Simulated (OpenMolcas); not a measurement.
# Cu³⁺: multiconfigurational calculation

- system: Cu³⁺, among 6 point charges of −1 e at 1.8 Å, trigonal prism (D3h), axial distortion 1.13, whose field is part of the energies.
- method: state-averaged CASSCF, active space 8 electrons in the shell 3d, basis ANO-RCC-VDZP, DKH2 scalar Hamiltonian, spin-orbit coupling by RASSI with atomic mean-field integrals (OpenMolcas)

### The input
```
&GATEWAY
Coord
1

Cu 0.0 0.0 0.0
Basis=ANO-RCC-VDZP
Group=NoSym
NoMove
AngMom=0.0 0.0 0.0
AMFI
XField
6 Angstrom 0
1.483125 0.000000 1.019971 -1.000000
-0.741562 1.284424 1.019971 -1.000000
-0.741562 -1.284424 1.019971 -1.000000
1.483125 0.000000 -1.019971 -1.000000
-0.741562 1.284424 -1.019971 -1.000000
-0.741562 -1.284424 -1.019971 -1.000000
&SEWARD
&RASSCF
FileOrb=start.orb
Symmetry=1
Spin=3
nActEl=8 0 0
Inactive=9
Ras2=5
CIRoot=10 10 1
SDav=10
CIMx=300
Iter=120 100
PrWF=0.3
OrbListing=Nothing
MaxOrb=0
>>> COPY $Project.JobIph JOB001
&RASSCF
FileOrb=start.orb
Symmetry=1
Spin=1
nActEl=8 0 0
Inactive=9
Ras2=5
CIRoot=15 15 1
SDav=15
CIMx=300
Iter=120 100
PrWF=0.3
OrbListing=Nothing
MaxOrb=0
>>> COPY $Project.JobIph JOB002
&RASSI
NrOfJobIphs=2 10 15
1 2 3 4 5 6 7 8 9 10
1 2 3 4 5 6 7 8 9 10 11 12 13 14 15
IphNames
JOB001
JOB002
EJob
SpinOrbit
DIPRint=1.0
SOCoupling=1000.0
Subsets=2
Property=9
'ANGMOM' 1 'ANGMOM' 2 'ANGMOM' 3 'MLTPL  1' 1 'MLTPL  1' 2 'MLTPL  1' 3
'AMFI' 1 'AMFI' 2 'AMFI' 3
SOProperty=3
'ANGMOM' 1 'ANGMOM' 2 'ANGMOM' 3
```

The file start.orb holds starting orbitals from an earlier step. A driver script formed the levels outside the program, from RASSI's spin-orbit matrix and the active-space energies, averaged over the components of each term or state.

Hardware: 1 thread of Arm Neoverse V1, 24 GiB of memory available, shared host.

Command:
```bash
OMP_NUM_THREADS=1 MOLCAS_MEM=1689 MOLCAS_PROJECT=a pymolcas a.inp > a.log  # once for each step of the input, in one work folder
```

### The program's output (extracts)
```
--- SEWARD ---
Basis set label: CU.ANO-RCC...5S4P2D1F.

      Electronic valence basis set:
      ------------------
      Associated Effective Charge  29.000000 au
      Associated Actual Charge     29.000000 au
      Nuclear Model: Point charge

      Shell  nPrim  nBasis  Cartesian Spherical Contaminant
         s      21       5        X
         p      15       4        X
         d      10       2                 X
         f       6       1                 X
                  Relativistic Douglas-Kroll-Hess integrals:
                    - DKH order of Hamiltonian: 2
                    - DKH order of Properties : 0
                  Atomic mean-field integrals
--- RASSCF ---
Wave function specifications:
      -----------------------------

      Number of closed shell electrons          18
      Number of electrons in active shells       8
      Max number of holes in RAS1 space          0
      Max nr of electrons in RAS3 space          0
      Number of inactive orbitals                9
      Number of active orbitals                  5
      Number of secondary orbitals              20
      Spin quantum number                      1.0
      State symmetry                             1
Orbital specifications:
      -----------------------

      Symmetry species                           1
                                                 a
      Frozen orbitals                            0
      Inactive orbitals                          9
      Active orbitals                            5
      RAS1 orbitals                              0
      RAS2 orbitals                              5
      RAS3 orbitals                              0
      Secondary orbitals                        20
      Deleted orbitals                           0
      Number of basis functions                 34
      Number of CSFs                            10
      Number of root(s) required                10
      Iter CI   SX   CI       RASSCF       Energy    max ROT     max BLB   max BLB  Level Ln srch  Step   QN
          iter iter root      energy       change     param      element    value   shift minimum  type update
 Nr of preliminary CI iterations:   1
      Total energies have been shifted. Add                -1000.00 au
        1   1    6    0  -655.76557441    0.00E+00  -1.47E-01*  11  24 1  7.46E-01*  0.00   0.00    SX    NO
        2   1    7    0  -656.06846711   -3.03E-01* -8.15E-02    9  22 1  4.84E-01*  0.00   0.00    SX    NO
        3   1    7    0  -656.11385600   -4.54E-02* -6.60E-02    8  21 1 -2.88E-01*  0.00   0.00    SX    NO
        4   1    7    0  -656.14090423   -2.70E-02* -5.20E-02    9  22 1  2.34E-01*  0.00   0.00    SX    NO
        5   1    6    0  -656.15216920   -1.13E-02* -2.11E-02    8  21 1 -1.87E-01*  0.00   0.55    LS   YES
        6   1    6    0  -656.17704682   -2.49E-02* -2.67E-03   11  24 1  1.75E-02*  0.00   1.11    QN   YES
        7   1    5    0  -656.17729326   -2.46E-04* -7.84E-05    9  22 1  1.19E-03*  0.00   0.96    QN   YES
        8   1    4    0  -656.17729376   -4.98E-07*  7.74E-06    9  22 1  9.36E-05   0.00   1.05    QN   YES
        9   1    3    0  -656.17729376   -4.22E-09   1.56E-06   11  24 1  6.66E-06   0.00   1.10    QN   YES
      Convergence after  9 iterations
       10   1    3    0  -656.17729376   -5.82E-11   1.56E-06   14  20 1 -6.13E-07   0.00   1.10    QN   YES
      Natural orbitals and occupation numbers for root  1
      sym 1:   1.185039   1.814961   2.000000   1.185039   1.814961
      Natural orbitals and occupation numbers for root  2
      sym 1:   1.500003   1.499997   2.000000   1.500003   1.499997
      Natural orbitals and occupation numbers for root  3
      sym 1:   1.499998   1.499998   2.000000   1.500002   1.500002
::    RASSCF root number  1 Total energy:  -1656.21128532
::    RASSCF root number  2 Total energy:  -1656.20968740
::    RASSCF root number  3 Total energy:  -1656.20968584
::    RASSCF root number  4 Total energy:  -1656.20792512
::    RASSCF root number  5 Total energy:  -1656.20792512
::    RASSCF root number  6 Total energy:  -1656.20254579
::    RASSCF root number  7 Total energy:  -1656.20254578
::    RASSCF root number  8 Total energy:  -1656.10790836
::    RASSCF root number  9 Total energy:  -1656.10671445
::    RASSCF root number 10 Total energy:  -1656.10671442
--- RASSCF ---
Wave function specifications:
      -----------------------------

      Number of closed shell electrons          18
      Number of electrons in active shells       8
      Max number of holes in RAS1 space          0
      Max nr of electrons in RAS3 space          0
      Number of inactive orbitals                9
      Number of active orbitals                  5
      Number of secondary orbitals              20
      Spin quantum number                      0.0
      State symmetry                             1
Orbital specifications:
      -----------------------

      Symmetry species                           1
                                                 a
      Frozen orbitals                            0
      Inactive orbitals                          9
      Active orbitals                            5
      RAS1 orbitals                              0
      RAS2 orbitals                              5
      RAS3 orbitals                              0
      Secondary orbitals                        20
      Deleted orbitals                           0
      Number of basis functions                 34
      Number of CSFs                            15
      Number of root(s) required                15
      Iter CI   SX   CI       RASSCF       Energy    max ROT     max BLB   max BLB  Level Ln srch  Step   QN
          iter iter root      energy       change     param      element    value   shift minimum  type update
 Nr of preliminary CI iterations:   1
      Total energies have been shifted. Add                -1000.00 au
        1   1    5    0  -656.08065346    0.00E+00  -2.83E-03   13  26 1 -1.10E-02*  0.00   0.00    SX    NO
        2   1    6    0  -656.08073115   -7.77E-05*  1.77E-03    8  20 1 -1.11E-02*  0.00   0.00    SX    NO
        3   1    6    0  -656.08075032   -1.92E-05*  1.60E-03    9  21 1  7.83E-03*  0.00   0.00    SX    NO
        4   1    6    0  -656.08076319   -1.29E-05* -1.35E-03    9  21 1 -6.89E-03*  0.00   0.00    SX    NO
        5   1    6    0  -656.08077258   -9.39E-06* -6.16E-04    9  21 1  5.82E-03*  0.00   0.54    LS   YES
        6   1    3    0  -656.08079689   -2.43E-05* -3.11E-06   13  26 1 -1.91E-05   0.00   1.00    QN   YES
        7   1    3    0  -656.08079689   -4.22E-10  -1.86E-07    9  21 1 -2.42E-06   0.00   1.05    QN   YES
      Convergence after  7 iterations
        8   1    3    0  -656.08079689   -7.28E-12  -1.86E-07    8  20 1 -3.05E-07   0.00   1.05    QN   YES
      Natural orbitals and occupation numbers for root  1
      sym 1:   1.561628   1.561628   1.438372   1.438372   2.000000
      Natural orbitals and occupation numbers for root  2
      sym 1:   1.561629   1.438371   2.000000   1.561629   1.438371
      Natural orbitals and occupation numbers for root  3
      sym 1:   1.477494   2.000000   1.522293   1.477501   1.522712
::    RASSCF root number  1 Total energy:  -1656.12617136
::    RASSCF root number  2 Total energy:  -1656.12617135
::    RASSCF root number  3 Total energy:  -1656.12429916
::    RASSCF root number  4 Total energy:  -1656.12429916
::    RASSCF root number  5 Total energy:  -1656.12304200
::    RASSCF root number  6 Total energy:  -1656.08001606
::    RASSCF root number  7 Total energy:  -1656.07999846
::    RASSCF root number  8 Total energy:  -1656.07812714
::    RASSCF root number  9 Total energy:  -1656.07812714
::    RASSCF root number 10 Total energy:  -1656.07781658
::    RASSCF root number 11 Total energy:  -1656.07781658
::    RASSCF root number 12 Total energy:  -1656.07642026
::    RASSCF root number 13 Total energy:  -1656.07642023
::    RASSCF root number 14 Total energy:  -1656.07523252
::    RASSCF root number 15 Total energy:  -1655.88799533
--- RASSI ---
SPIN-FREE ENERGIES:
  (Shifted by EMIN (a.u.) =      -1656.2112853156)

 SF State       Relative EMIN(au)   Rel lowest level(eV)    D:o, cm**(-1)      L_eff

     1             0.0000000000        0.0000000000              0.0000         3.0
     2             0.0015979170        0.0434815358            350.7022         3.0
     3             0.0015994752        0.0435239384            351.0442         3.0
     4             0.0033601934        0.0914355202            737.4772         3.0
     5             0.0033601980        0.0914356453            737.4782         3.0
     6             0.0087395276        0.2378146610           1918.1046         3.0
     7             0.0087395309        0.2378147520           1918.1053         3.0
    11             0.0851139540        2.3160686773          18680.3537         2.0
    12             0.0851139615        2.3160688809          18680.3553         2.0
    13             0.0869861586        2.3670139591          19091.2551         2.0
    14             0.0869861601        2.3670140011          19091.2554         2.0
    15             0.0882433173        2.4012229905          19367.1695         2.0
     8             0.1033769575        2.8130303192          22688.6196         1.0
     9             0.1045708673        2.8455182605          22950.6526         1.0
    10             0.1045708954        2.8455190254          22950.6587         1.0
    16             0.1312692526        3.5720183356          28810.2708         4.0
    17             0.1312868531        3.5724972679          28814.1337         4.0
    18             0.1331581763        3.6234185682          29224.8417         4.0
    19             0.1331581788        3.6234186356          29224.8422         4.0
    20             0.1334687393        3.6318694165          29293.0024         4.0
    21             0.1334687401        3.6318694395          29293.0025         4.0
    22             0.1348650548        3.6698650970          29599.4582         4.0
    23             0.1348650840        3.6698658922          29599.4646         4.0
    24             0.1360527966        3.7021851976          29860.1374         4.0
    25             0.3232899876        8.7971687231          70953.9509         0.0
     Dipole printing threshold changed to   1.00000000E+00

++ Dipole transition strengths (spin-free states):
   -----------------------------------------------
     for osc. strength at least  1.00000000E+00

  ( Max oscillator strength is only    7.9784140621845104E-007 )
--
Eigenvalues of complex Hamiltonian:
   -----------------------------------
  (Shifted by EMIN (a.u.) =      -1656.2112853156)

 SO State       Relative EMIN(au)   Rel lowest level(eV)    D:o, cm**(-1)     J-value

     1            -0.0053530187        0.0000000000              0.0000         4.0
     2            -0.0050159063        0.0091732973             73.9876         1.6
     3            -0.0050159063        0.0091732973             73.9876         1.6
     4            -0.0044977157        0.0232739819            187.7173         3.8
     5            -0.0044977122        0.0232740778            187.7181         3.8
     6            -0.0015933579        0.1023055837            825.1502         3.5
     7            -0.0015933563        0.1023056278            825.1505         3.5
     8            -0.0010911941        0.1159701564            935.3624         2.6
     9            -0.0010901644        0.1159981759            935.5884         2.6
    10             0.0053482489        0.2911963282           2348.6568         2.8
    11             0.0053482501        0.2911963596           2348.6570         2.8
    12             0.0055100932        0.2956003354           2384.1775         3.0
    13             0.0060644425        0.3106849472           2505.8431         2.2
    14             0.0060644437        0.3106849811           2505.8434         2.2
    15             0.0069795555        0.3355864419           2706.6872         1.7
    16             0.0069800648        0.3356002994           2706.7990         1.7
    17             0.0101821496        0.4227334662           3409.5753         2.0
    18             0.0128340008        0.4948940143           3991.5894         1.4
    19             0.0128340037        0.4948940936           3991.5901         1.4
    20             0.0147786075        0.5478094577           4418.3813         2.0
    21             0.0147786096        0.5478095147           4418.3817         2.0
    22             0.0836902327        2.4229903086          19542.7348         1.8
    23             0.0836902405        2.4229905209          19542.7365         1.8
    24             0.0852990934        2.4667696364          19895.8389         1.0
    25             0.0852990946        2.4667696706          19895.8392         1.0
    26             0.0861933420        2.4911033813          20092.1038         2.0
    27             0.1037538215        2.9689483731          23946.1836         1.7
    28             0.1037538292        2.9689485820          23946.1852         1.7
    29             0.1041325018        2.9792527878          24029.2943         2.0
    30             0.1046724808        2.9939463654          24147.8060         1.0
    31             0.1046724810        2.9939463717          24147.8060         1.0
    32             0.1062607842        3.0371663013          24496.3982         0.7
    33             0.1062608041        3.0371668441          24496.4026         0.7
    34             0.1067292594        3.0499141609          24599.2167         1.0
    35             0.1080427129        3.0856550514          24887.4864         0.1
    36             0.1314100812        3.7215135374          30016.0309         2.9
    37             0.1314276623        3.7219919441          30019.8896         2.9
    38             0.1333086399        3.7731759495          30432.7164         3.5
    39             0.1333086424        3.7731760184          30432.7170         3.5
    40             0.1336034011        3.7811968122          30497.4090         1.6
    41             0.1336034020        3.7811968365          30497.4092         1.6
Weights of the five most important spin-orbit-free states for each spin-orbit state.

 SO State  Total energy (au)           Spin-free states, spin, and weights
 -------------------------------------------------------------------------------------------------------
    1        -0.005353       1 1.0  0.6747    4 1.0  0.1622    5 1.0  0.1622   24 0.0  0.0009   15 0.0  0.0001
    2        -0.005016       2 1.0  0.4996    3 1.0  0.4994   20 0.0  0.0005   21 0.0  0.0005   18 0.0  0.0000
    3        -0.005016       2 1.0  0.4996    3 1.0  0.4994   20 0.0  0.0005   21 0.0  0.0005   18 0.0  0.0000
    4        -0.004498       1 1.0  0.5730    4 1.0  0.3953    7 1.0  0.0154    6 1.0  0.0154   22 0.0  0.0009
    5        -0.004498       1 1.0  0.5730    5 1.0  0.3953    6 1.0  0.0154    7 1.0  0.0154   23 0.0  0.0009
    6        -0.001593       4 1.0  0.3681    5 1.0  0.3681    6 1.0  0.2261    3 1.0  0.0184    2 1.0  0.0183
    7        -0.001593       5 1.0  0.3681    4 1.0  0.3681    7 1.0  0.2261    3 1.0  0.0184    2 1.0  0.0183
    8        -0.001091       2 1.0  0.6706    7 1.0  0.1643    6 1.0  0.1643   17 0.0  0.0009    5 1.0  0.0000
    9        -0.001090       3 1.0  0.6705    6 1.0  0.1643    7 1.0  0.1643   16 0.0  0.0009    4 1.0  0.0000
   10         0.005348       5 1.0  0.4344    1 1.0  0.4087    7 1.0  0.0778    6 1.0  0.0778   11 0.0  0.0011
   11         0.005348       4 1.0  0.4344    1 1.0  0.4087    6 1.0  0.0778    7 1.0  0.0778   12 0.0  0.0011
   12         0.005510       4 1.0  0.5000    5 1.0  0.5000   10 1.0  0.0000    9 1.0  0.0000    2 1.0  0.0000
```

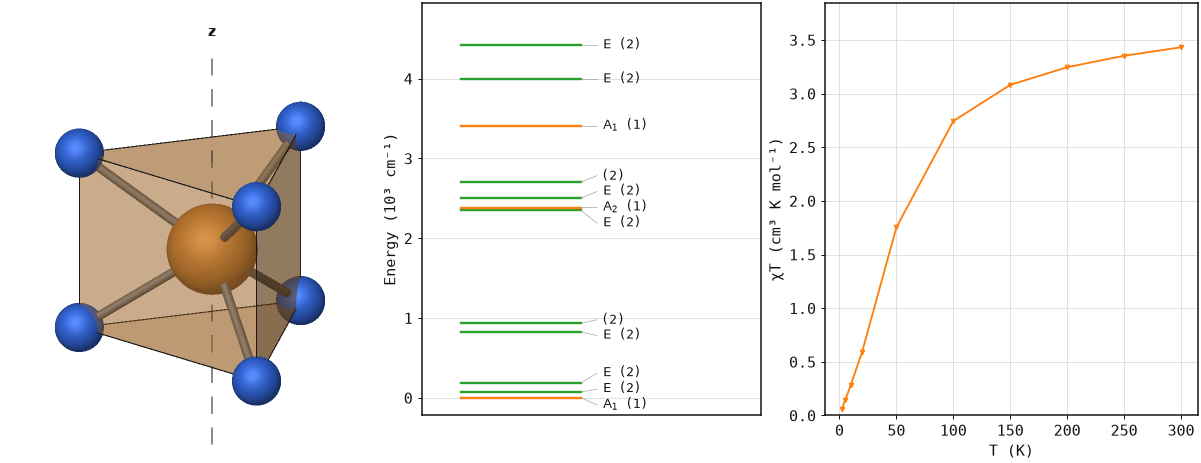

Cu³⁺ (3d⁸) among 6 point charges of −1 e at 1.8 Å, arranged as: trigonal prism (D3h), axial distortion 1.13, with its levels and susceptibility. Labels give the representation in O, Td, D4 or D3 as the site allows (double group for half-integer spin) where it could be assigned and, in brackets, the degeneracy; spin-free states, where drawn, share the zero of the spin-orbit levels. Powder susceptibility by Van Vleck's formula. The ground level is A₁, non-degenerate, 100 % from states of spin multiplicity 3. The next level lies at 74 cm⁻¹ (E). χT is 0.0571 cm³ K mol⁻¹ at 2 K and 3.43 at 300 K, an effective moment of 5.24 μB.

### Summary

| quantity | value |
| --- | --- |
| outcome | converged |
| energy of the lowest spin-free term | −1656.21129 hartree |
| energy of the lowest spin-orbit level | −1656.21664 hartree |
| largest spread among components of a term | 0.3 cm⁻¹ |
| wall time | 5 s |

### Notes

Without dynamic correlation the splittings between terms come out too large, often by 20 to 50 %. Limits: point charges lack covalency, field too small at true ligand charges.
